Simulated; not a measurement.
# Sr_i in SrCl₂ by PBEsol and r²SCAN

A Sr interstitial, placed in a void with 5 neighbours (Sr_i) in SrCl₂ (Fm3̄m), in a supercell of 54 atoms, run with PBEsol and with r²SCAN, both on PBEsol geometries, the first with 2 × 2 × 2 k-points, the second with 1 × 1 × 1 k-points. Chemical potentials are those of the pure elements in each functional. For Sr this is the Sr-rich limit, where the defect costs the least; other conditions shift all charge states alike. Each panel has its own valence edge at zero. The table lists the levels that lie inside the gap in both.

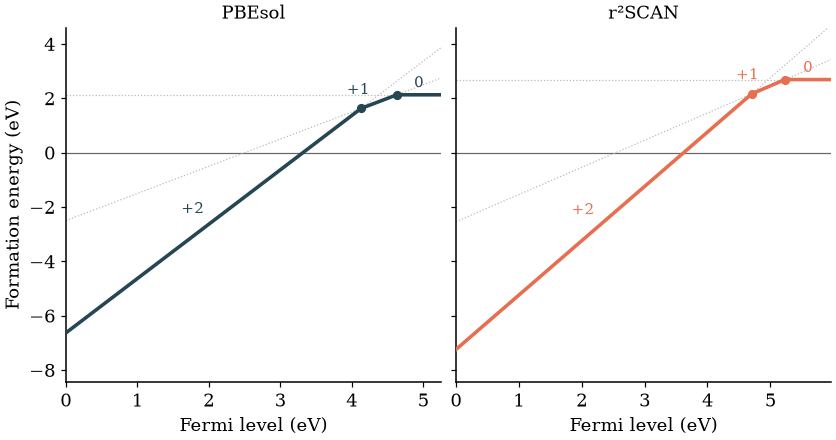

```
level above the valence edge (eV)  PBEsol  r²SCAN
                         ε(+2/+1)    4.13    4.70
                          ε(+1/0)    4.63    5.23
                              gap    5.25    5.97
```

The gap opens from 5.25 eV in PBEsol to 5.97 eV in r²SCAN. Through the gap the lowest state goes +2 → +1 → 0 in both. Of the levels inside both gaps, counted from each one's valence edge, ε(+1/0) moves the most, up by 0.60 eV. Under these conditions the neutral defect costs 2.12 eV in PBEsol and 2.68 eV in r²SCAN. The k-points differ too, so differences of a tenth of an eV needn't come from the functional. Charge states from +2 to −1 were run. Charges whose carriers would sit in a band of the host aren't drawn. Only this site was run; in some charge states another one may be lower. Where a line runs below zero the crystal would take up the defect until the Fermi level has moved. Dotted lines continue the other charge states.

Values given without a source come from calculations.

Wall times in the study that this comes from, which may hold more runs than are used here, all on 4 threads of Intel Xeon Platinum 8488C (Sapphire Rapids), shared host:

| run | level | formula | atoms | charge | k-mesh | cutoff | runs | wall time |
| --- | --- | --- | --- | --- | --- | --- | --- | --- |
| relaxation of atoms | PBEsol, spin-polarised | Sr19Cl36 | 55 | -1 to +1 | 1×1×1 | 420 eV | 3 | 2.4 to 4.5 min each |
| relaxation of atoms | PBEsol | Sr19Cl36 | 55 | 0 to +2 | 1×1×1 | 420 eV | 2 | 57 to 98 s each |
| relaxation of atoms | PBEsol | SrCl2 | 27 | 0 | 2×1×1 | 420 eV | 1 | 4.5 s |
| SCF and bands | PBEsol | SrCl2 | 3 | 0 | 7×7×7 | 420 eV | 2 | 0.94 s each |
| SCF and fields at the nuclei, from a saved state | PBEsol, spin-polarised | Sr19Cl36 | 55 | -1 to +1 | 2×2×2 | 420 eV | 3 | 2.2 to 3.5 min each |
| SCF, from a saved state | PBEsol | Sr19Cl36 | 55 | 0 to +2 | 2×2×2 | 420 eV | 5 | 60 s to 1.9 min each |
| SCF | PBEsol | SrCl2 | 27 | 0 | 4×2×2 | 420 eV | 1 | 9.1 s |
| place-levels (post-processing) | PBEsol | Sr19Cl36 | 55 | 0 | – | – | 1 | 0.42 s |
| SCF | r2SCAN, spin-polarised | Sr19Cl36 | 55 | -1 to +1 | 1×1×1 | 500 eV | 3 | 79 s to 3.5 min each |
| SCF | r2SCAN | Sr19Cl36 | 55 | 0 to +2 | 1×1×1 | 500 eV | 2 | 23 to 58 s each |
| SCF and bands | r2SCAN | SrCl2 | 3 | 0 | 2×3×3 | 500 eV | 1 | 3.7 s |
| place-levels (post-processing) | r2SCAN | Sr19Cl36 | 55 | 0 | – | – | 1 | 0.24 s |

Each time is that of one step. Some steps read the files of earlier runs, which need not all be listed here.
